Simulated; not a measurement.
# WO2: which magnetic order is lowest, part 2 of 2

A self-consistent run ends on one state, which hangs on the start. Several orders of WO2 are therefore started and their energies compared.

Plane-wave spin-polarised DFT; first run at LDA with U = 0.9 eV on W d; each input names its own settings.

So far, largest site moment (μB): step 2 (run 1 (ferro ++)) 0.396; step 3 (run 2 (antiferro q=(1/2,0,0) +−+−)) 0.703.

In doubt: couplings from runs with rigid moments are approximate, which bears on exchange couplings and what follows from them.

## 4. Order 3, typed as antiferro q=(0,1/2,0) +−+−

Level of this step: LDA with U = 0.9 eV on W d; plane-wave spin-polarised DFT, collinear, default PAW files, self-consistent single point.

The density is converged from the given moments; the state reached depends on that start.

To compare like with like, the orbital state of the lowest run so far is carried over.

This order needs a doubled cell of 12 atoms.

This run holds the same structure in another cell (a 6.425 → 3.213 Å, b 4.837 → 9.674 Å).

Contents of input.yaml:

```yaml
crystal:
  lattice:
    - [3.2125574343, 0.0, 0.0]
    - [0.0, 9.674028, 0.0]
    - [-3.1778773065, 0.0, 4.8044465663]
  atoms:
    - { symbol: W, position: [0.0, 0.25, 0.0], spin: 1.0 }
    - { symbol: W, position: [0.0, 0.75, 0.0], spin: -1.0 }
    - { symbol: W, position: [0.0, 0.0, 0.5], spin: 1.0 }
    - { symbol: W, position: [0.0, 0.5, 0.5], spin: -1.0 }
    - { symbol: O, position: [0.707661, 0.348868, 0.2040495] }
    - { symbol: O, position: [0.707661, 0.848868, 0.2040495] }
    - { symbol: O, position: [0.292339, 0.098868, 0.2959505] }
    - { symbol: O, position: [0.292339, 0.598868, 0.2959505] }
    - { symbol: O, position: [0.292339, 0.151132, 0.7959505] }
    - { symbol: O, position: [0.292339, 0.651132, 0.7959505] }
    - { symbol: O, position: [0.707661, 0.401132, 0.7040495] }
    - { symbol: O, position: [0.707661, 0.901132, 0.7040495] }
magnetization:
  spin_polarized: true
kpoints:
  mp_grid: { grid: [12, 3, 6] }
hamiltonian:
  xc: lda
  hubbard:
    occupation_matrices:
      a0_more:
        matrix:
          - [0.5725, -0.0104, -0.1278, -0.0794, -0.0068]
          - [-0.0104, 0.486, 0.0019, 0.0048, 0.1587]
          - [-0.1278, 0.0019, 0.5298, 0.2219, 0.0033]
          - [-0.0794, 0.0048, 0.2219, 0.6478, -0.0084]
          - [-0.0068, 0.1587, 0.0033, -0.0084, 0.4925]
      a0_less:
        matrix:
          - [0.2892, -0.0076, 0.0272, 0.0393, -0.0097]
          - [-0.0076, 0.2708, -0.0012, -0.0012, -0.0364]
          - [0.0272, -0.0012, 0.3035, -0.0476, -0.005]
          - [0.0393, -0.0012, -0.0476, 0.2445, -0.0039]
          - [-0.0097, -0.0364, -0.005, -0.0039, 0.27]
      a1_more:
        matrix:
          - [0.5725, -0.0104, 0.1278, -0.0794, 0.0068]
          - [-0.0104, 0.486, -0.0019, 0.0048, -0.1587]
          - [0.1278, -0.0019, 0.5298, -0.2219, 0.0033]
          - [-0.0794, 0.0048, -0.2219, 0.6478, 0.0084]
          - [0.0068, -0.1587, 0.0033, 0.0084, 0.4925]
      a1_less:
        matrix:
          - [0.2892, -0.0076, -0.0272, 0.0393, 0.0097]
          - [-0.0076, 0.2708, 0.0012, -0.0012, 0.0364]
          - [-0.0272, 0.0012, 0.3035, 0.0476, -0.005]
          - [0.0393, -0.0012, 0.0476, 0.2445, 0.0039]
          - [0.0097, 0.0364, -0.005, 0.0039, 0.27]
    sites:
      - { site: 0, l: d, u_eff: 0.9, starting_ns: [{ spin: up, occupation_matrix: a0_more }, { spin: down, occupation_matrix: a0_less }] }
      - { site: 1, l: d, u_eff: 0.9, starting_ns: [{ spin: up, occupation_matrix: a0_less }, { spin: down, occupation_matrix: a0_more }] }
      - { site: 2, l: d, u_eff: 0.9, starting_ns: [{ spin: up, occupation_matrix: a1_more }, { spin: down, occupation_matrix: a1_less }] }
      - { site: 3, l: d, u_eff: 0.9, starting_ns: [{ spin: up, occupation_matrix: a1_less }, { spin: down, occupation_matrix: a1_more }] }
    projectors: ortho-atomic
scf:
  occupations: { method: fermi_dirac, width: 0.1 }
  lower_state_search: "off"
checkpoint:
  write: ground.run
  compress: false
  write_wavefunctions: false
  write_every: 100000
```

Command:

```console
$ dft run input.yaml --threads 4 --pin off --max-ram 8192MiB --backend cpu --events-out ev --progress --plain --runs-dir out
```

Numbers of over 12 decimals in the logs are rounded to 6 here.

Log:

```text
[...]
Crystal: 12 atoms, lattice volume = 149.314 Å³
Basis set: ecut = 420 eV, 2911 PW (Γ)
Bands: 66, of which v1, the nominal top of the filled ones, is band 52 counted from 1 (51 counted from 0)
Symmetry: 2 space group operations
[...]
k-points: 76 of 216 (time reversal used)
[...]
Starting moments: Σ|m| = 4 μB on 4 of 12 sites
[...]
Free energy (F): -44956.548534 eV
[...]
Internal energy: -44956.266630 eV  (E = F + TS)
E sigma→0 (E₀):  -44956.407582 eV
Entropy (-TS):   -0.281904 eV (-23.492 meV/atom)
Fermi energy:    12.265641 eV
[...]
--- Specified on-site occupations, and those of the state reported ---
  electrons in the specified blocks: 16.4264 specified, 16.5104 found
[...]
Occupation matrices written to <dir>
[key lines of the parts left out:]
SCF converged after 17 iterations
Magnetization: 0.0000 μB (52.0000 up, 52.0000 down)
```

Run time: 43 s. Hardware: 4 threads of Arm Neoverse V1, shared host; peak memory 1.3 GiB.

Site moment by atom:

```
atom  site moment (μB)
  W1             0.450
  W2            -0.450
  W3             0.450
  W4            -0.450
  O5             0.004
  O6            -0.004
  O7            -0.006
  O8             0.006
  O9            -0.006
 O10             0.006
 O11            -0.004
 O12             0.004
```

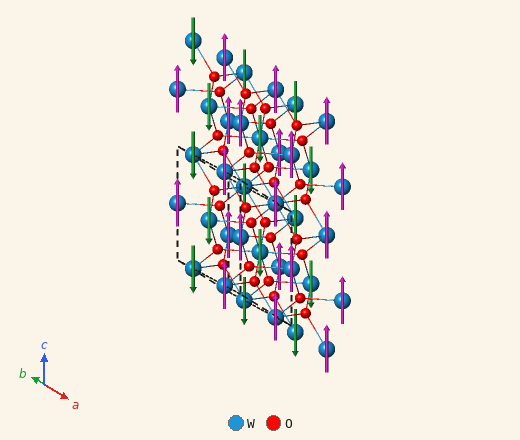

Site moment as arrows, the longest 0.450 μB. Up and down stand for the sign. Arrows give size and sign along the axis of quantisation, drawn up and down the page. The two directions have two colours. 2×1×2 cells are drawn. Some periodic images of atoms are drawn too.

The program warns that the typed orbital occupations were not kept in this run.

The run ends antiferromagnetic, with moments up to 0.450 μB, 2.65 meV an atom below the first run in free energy.

## 5. Run 4 (antiferro q=(1/2,0,1/2) +−+−)

To compare like with like, the orbital state of the lowest run so far is carried over.

This order needs a doubled cell of 12 atoms.

This run holds the same structure in another cell (a 3.213 → 6.425 Å, b 9.674 → 4.837 Å, c 5.760 → 4.805 Å, β 123.5 → 89.6°).

input.yaml, the sections that differ from step 4:

```yaml
crystal:
  lattice:
    - [6.4251148686, 0.0, 0.0]
    - [0.0, 4.837014, 0.0]
    - [0.0346801278, 0.0, 4.8044465663]
  atoms:
    - { symbol: W, position: [0.0, 0.5, 0.0], spin: 1.0 }
    - { symbol: W, position: [0.5, 0.5, 0.0], spin: -1.0 }
    - { symbol: W, position: [0.75, 0.0, 0.5], spin: 1.0 }
    - { symbol: W, position: [0.25, 0.0, 0.5], spin: -1.0 }
    - { symbol: O, position: [0.25180575, 0.697736, 0.2040495] }
    - { symbol: O, position: [0.75180575, 0.697736, 0.2040495] }
    - { symbol: O, position: [0.99819425, 0.197736, 0.2959505] }
    - { symbol: O, position: [0.49819425, 0.197736, 0.2959505] }
    - { symbol: O, position: [0.74819425, 0.302264, 0.7959505] }
    - { symbol: O, position: [0.24819425, 0.302264, 0.7959505] }
    - { symbol: O, position: [0.00180575, 0.802264, 0.7040495] }
    - { symbol: O, position: [0.50180575, 0.802264, 0.7040495] }
kpoints:
  mp_grid: { grid: [5, 6, 6] }
# magnetization, hamiltonian, scf, checkpoint: as in step 4
```

Log:

```text
[...]
Crystal: 12 atoms, lattice volume = 149.314 Å³
Basis set: ecut = 420 eV, 2901 PW (Γ)
Bands: 66, of which v1, the nominal top of the filled ones, is band 52 counted from 1 (51 counted from 0)
Symmetry: 2 space group operations
[...]
k-points: 64 of 180 (time reversal used)
[...]
Starting moments: Σ|m| = 4 μB on 4 of 12 sites
[...]
Free energy (F): -44956.869581 eV
[...]
Internal energy: -44956.682178 eV  (E = F + TS)
E sigma→0 (E₀):  -44956.775879 eV
Entropy (-TS):   -0.187403 eV (-15.617 meV/atom)
Fermi energy:    12.209750 eV
[...]
--- Specified on-site occupations, and those of the state reported ---
  electrons in the specified blocks: 16.4264 specified, 16.4299 found
[...]
Occupation matrices written to <dir>
[key lines of the parts left out:]
SCF converged after 13 iterations
Magnetization: 0.0000 μB (52.0000 up, 52.0000 down)
```

The job ended after 61 s (4 threads; peak memory 1.3 GiB).

The run ends antiferromagnetic, with moments up to 0.695 μB, 29.4 meV an atom below the first run in free energy.

## 6. Order 5, typed as antiferro q=(1/2,0,0) +−−+

To compare like with like, the orbital state of the lowest run so far is carried over.

This order needs a doubled cell of 12 atoms.

input.yaml, as its differences from that of step 5:

```diff
@@ -4,3 +4,3 @@
     - [0.0, 4.837014, 0.0]
-    - [0.0346801278, 0.0, 4.8044465663]
+    - [-3.1778773065, 0.0, 4.8044465663]
   atoms:
@@ -8,12 +8,12 @@
     - { symbol: W, position: [0.5, 0.5, 0.0], spin: -1.0 }
-    - { symbol: W, position: [0.75, 0.0, 0.5], spin: 1.0 }
-    - { symbol: W, position: [0.25, 0.0, 0.5], spin: -1.0 }
-    - { symbol: O, position: [0.25180575, 0.697736, 0.2040495] }
-    - { symbol: O, position: [0.75180575, 0.697736, 0.2040495] }
-    - { symbol: O, position: [0.99819425, 0.197736, 0.2959505] }
-    - { symbol: O, position: [0.49819425, 0.197736, 0.2959505] }
-    - { symbol: O, position: [0.74819425, 0.302264, 0.7959505] }
-    - { symbol: O, position: [0.24819425, 0.302264, 0.7959505] }
-    - { symbol: O, position: [0.00180575, 0.802264, 0.7040495] }
-    - { symbol: O, position: [0.50180575, 0.802264, 0.7040495] }
+    - { symbol: W, position: [0.0, 0.0, 0.5], spin: -1.0 }
+    - { symbol: W, position: [0.5, 0.0, 0.5], spin: 1.0 }
+    - { symbol: O, position: [0.3538305, 0.697736, 0.2040495] }
+    - { symbol: O, position: [0.8538305, 0.697736, 0.2040495] }
+    - { symbol: O, position: [0.1461695, 0.197736, 0.2959505] }
+    - { symbol: O, position: [0.6461695, 0.197736, 0.2959505] }
+    - { symbol: O, position: [0.1461695, 0.302264, 0.7959505] }
+    - { symbol: O, position: [0.6461695, 0.302264, 0.7959505] }
+    - { symbol: O, position: [0.3538305, 0.802264, 0.7040495] }
+    - { symbol: O, position: [0.8538305, 0.802264, 0.7040495] }
 magnetization:
@@ -21,3 +21,3 @@
 kpoints:
-  mp_grid: { grid: [5, 6, 6] }
+  mp_grid: { grid: [6, 6, 6] }
 hamiltonian:
@@ -57,4 +57,4 @@
       - { site: 1, l: d, u_eff: 0.9, starting_ns: [{ spin: up, occupation_matrix: a0_less }, { spin: down, occupation_matrix: a0_more }] }
-      - { site: 2, l: d, u_eff: 0.9, starting_ns: [{ spin: up, occupation_matrix: a1_more }, { spin: down, occupation_matrix: a1_less }] }
-      - { site: 3, l: d, u_eff: 0.9, starting_ns: [{ spin: up, occupation_matrix: a1_less }, { spin: down, occupation_matrix: a1_more }] }
+      - { site: 2, l: d, u_eff: 0.9, starting_ns: [{ spin: up, occupation_matrix: a1_less }, { spin: down, occupation_matrix: a1_more }] }
+      - { site: 3, l: d, u_eff: 0.9, starting_ns: [{ spin: up, occupation_matrix: a1_more }, { spin: down, occupation_matrix: a1_less }] }
     projectors: ortho-atomic
```

Log:

```text
[...]
Crystal: 12 atoms, lattice volume = 149.314 Å³
Basis set: ecut = 420 eV, 2907 PW (Γ)
Bands: 66, of which v1, the nominal top of the filled ones, is band 52 counted from 1 (51 counted from 0)
Symmetry: 4 space group operations
[...]
k-points: 80 of 216
[...]
Starting moments: Σ|m| = 4 μB on 4 of 12 sites
[...]
Free energy (F): -44956.890263 eV
[...]
Internal energy: -44956.724352 eV  (E = F + TS)
E sigma→0 (E₀):  -44956.807308 eV
Entropy (-TS):   -0.165911 eV (-13.826 meV/atom)
Fermi energy:    12.221329 eV
[...]
--- Specified on-site occupations, and those of the state reported ---
  electrons in the specified blocks: 16.4264 specified, 16.4293 found
[...]
Occupation matrices written to <dir>
[key lines of the parts left out:]
SCF converged after 13 iterations
Magnetization: 0.0000 μB (52.0000 up, 52.0000 down)
```

It took 42 s on 4 threads; peak memory 1.5 GiB.

The run ends antiferromagnetic, with moments up to 0.692 μB, 31.1 meV an atom below the first run in free energy.

## 7. Run 6 (ferro ++)

An open shell under U can end in several orbital states, so this order is run again from the occupation matrices of the lowest run so far.

Contents of input.yaml:

```yaml
crystal:
  lattice:
    - [3.2125574343, 0.0, 0.0]
    - [0.0, 4.837014, 0.0]
    - [-3.1778773065, 0.0, 4.8044465663]
  atoms:
    - { symbol: W, position: [0.0, 0.5, 0.0], spin: 1.0 }
    - { symbol: W, position: [0.0, 0.0, 0.5], spin: 1.0 }
    - { symbol: O, position: [0.707661, 0.697736, 0.2040495] }
    - { symbol: O, position: [0.292339, 0.197736, 0.2959505] }
    - { symbol: O, position: [0.292339, 0.302264, 0.7959505] }
    - { symbol: O, position: [0.707661, 0.802264, 0.7040495] }
magnetization:
  spin_polarized: true
kpoints:
  mp_grid: { grid: [12, 6, 6] }
hamiltonian:
  xc: lda
  hubbard:
    occupation_matrices:
      a0_more:
        matrix:
          - [0.5725, -0.0104, -0.1278, -0.0794, -0.0068]
          - [-0.0104, 0.486, 0.0019, 0.0048, 0.1587]
          - [-0.1278, 0.0019, 0.5298, 0.2219, 0.0033]
          - [-0.0794, 0.0048, 0.2219, 0.6478, -0.0084]
          - [-0.0068, 0.1587, 0.0033, -0.0084, 0.4925]
      a0_less:
        matrix:
          - [0.2892, -0.0076, 0.0272, 0.0393, -0.0097]
          - [-0.0076, 0.2708, -0.0012, -0.0012, -0.0364]
          - [0.0272, -0.0012, 0.3035, -0.0476, -0.005]
          - [0.0393, -0.0012, -0.0476, 0.2445, -0.0039]
          - [-0.0097, -0.0364, -0.005, -0.0039, 0.27]
      a1_more:
        matrix:
          - [0.5725, -0.0104, 0.1278, -0.0794, 0.0068]
          - [-0.0104, 0.486, -0.0019, 0.0048, -0.1587]
          - [0.1278, -0.0019, 0.5298, -0.2219, 0.0033]
          - [-0.0794, 0.0048, -0.2219, 0.6478, 0.0084]
          - [0.0068, -0.1587, 0.0033, 0.0084, 0.4925]
      a1_less:
        matrix:
          - [0.2892, -0.0076, -0.0272, 0.0393, 0.0097]
          - [-0.0076, 0.2708, 0.0012, -0.0012, 0.0364]
          - [-0.0272, 0.0012, 0.3035, 0.0476, -0.005]
          - [0.0393, -0.0012, 0.0476, 0.2445, 0.0039]
          - [0.0097, 0.0364, -0.005, 0.0039, 0.27]
    sites:
      - { site: 0, l: d, u_eff: 0.9, starting_ns: [{ spin: up, occupation_matrix: a0_more }, { spin: down, occupation_matrix: a0_less }] }
      - { site: 1, l: d, u_eff: 0.9, starting_ns: [{ spin: up, occupation_matrix: a1_more }, { spin: down, occupation_matrix: a1_less }] }
    projectors: ortho-atomic
scf:
  occupations: { method: fermi_dirac, width: 0.1 }
  lower_state_search: "off"
checkpoint:
  write: ground.run
  compress: false
  write_wavefunctions: false
  write_every: 100000
```

Log:

```text
[...]
Crystal: 6 atoms, lattice volume = 74.657 Å³
Basis set: ecut = 420 eV, 1459 PW (Γ)
Bands: 33, of which v1, the nominal top of the filled ones, is band 26 counted from 1 (25 counted from 0)
Symmetry: 4 space group operations
[...]
k-points: 152 of 432
[...]
Starting moments: Σ|m| = 2 μB on 2 of 6 sites
[...]
Free energy (F): -22478.258385 eV
[...]
Internal energy: -22478.100744 eV  (E = F + TS)
E sigma→0 (E₀):  -22478.179565 eV
Entropy (-TS):   -0.157642 eV (-26.274 meV/atom)
Fermi energy:    12.298088 eV
[...]
--- Specified on-site occupations, and those of the state reported ---
  electrons in the specified blocks: 8.2132 specified, 8.2573 found
[...]
Occupation matrices written to <dir>
[key lines of the parts left out:]
SCF converged after 22 iterations
Magnetization: 1.5725 μB (26.7862 up, 25.2138 down)
```

It took 31 s on 4 threads; peak memory 0.85 GiB; 1.8 min of CPU time.

The program warns that the typed orbital occupations were not kept in this run.

The run ends ferromagnetic, with moments up to 0.396 μB.

It ends on the same state as the earlier run of this order.

## 8. Energies of the orders

Lowest of the starts tried; no proof of the ground state. Ranking, by row:

```
                 typed order        final state  order kept  energy over the lowest (meV an atom)  energy (meV a magnetic atom)  largest moment (μB)  net moment (μB a cell)  atoms
  antiferro q=(1/2,0,0) +-+-  antiferromagnetic         yes                                     0                             0                0.703                       0     12
  antiferro q=(1/2,0,0) +--+  antiferromagnetic         yes                                 0.766                         2.298                0.692                       0     12
antiferro q=(1/2,0,1/2) +-+-  antiferromagnetic         yes                                  2.49                         7.469                0.695                       0     12
  antiferro q=(0,1/2,0) +-+-  antiferromagnetic         yes                                 29.24                         87.73                 0.45                       0     12
                    ferro ++      ferromagnetic         yes                                 31.89                         95.67                0.396                   1.572      6
```

## 9. Against a Heisenberg model

Couplings from a run on the lowest state (rigid moments), the nearest shells, then any above a tenth of the largest J:

```
pair  distance (Å)  mean J (meV)  range within the shell (meV)
 W–W          3.21         -15.6                             0
 W–W          3.76          3.87                             0
 W–W          3.78          2.86                             0
 W–W          4.80         0.106                             0
 W–W          4.84        0.0317                             0
 W–W          5.76       -0.0464                             0
 W–W          5.80        -0.432                          0.18
 W–W          5.89        -0.143                             0
 W–W          6.82         -1.70                           2.7
```

With E = −Σ J e·e over ordered pairs, summed pair by pair out to 9.34 Å, the orders cost (meV a magnetic atom):

```
                 typed order  self-consistent  from the couplings
  antiferro q=(1/2,0,0) +-+-              0.0                 0.0
  antiferro q=(1/2,0,0) +--+              2.3                 6.0
antiferro q=(1/2,0,1/2) +-+-              7.5                 8.6
  antiferro q=(0,1/2,0) +-+-             87.7                59.6
                    ferro ++             95.7                61.0
```

## 10. Outcome

* lowest state found: antiferromagnetic (typed antiferro q=(1/2,0,0) +−+−)
* largest site moment in that state: 0.703 μB
* net moment a cell in that state: 0 μB
* next state: antiferromagnetic, 2.30 meV a magnetic atom higher

What this shows: Of the runs that finished, the antiferromagnetic state from the start «antiferro q=(1/2,0,0) +−+−» lies lowest, with moments up to 0.703 μB, 2.3 meV a magnetic atom below the next, another antiferromagnetic state. Some runs did not keep the orbital occupations they were started from; how far that moves their energies was not tested. The couplings rank the orders as the self-consistent runs do; the largest miss is 34.7 meV, on an order at 95.7 meV.

**Limits.** The k meshes of the cells are not all equivalent, which blurs small differences. Only free energies at a smearing of 0.1 eV are compared; with states at the Fermi level the differences shift at zero width. Only 5 distinct collinear end states were compared; further patterns, canted and longer-period orders are not in the ranking. The cell is a computed entry of a database, at its computed volume; whether it is the phase that this substance takes at low temperature was not checked, so the results belong to this structure alone. The self-consistent state leaves out spin–orbit coupling, though moments sit on 4d or 5d atoms. The program's own search for lower states was off in the run that this rests on.

[Logs and program files are shortened in this print: banners, set-up blocks, solver, clock and traceback lines can be left out without a mark of their own.]

[Logs are printed without paths, hosts, clocks, repeated set-up lines and the standing remarks that a program may print on its own settings, such as how far it seeks lower states.]

[Hosts, paths, dates, database ids (printed as entryN), source tags and the programs' standing remarks are cut or masked in the printed files.]

[Where a cell is said to come from a database of computed structures, the database is the Materials Project.]
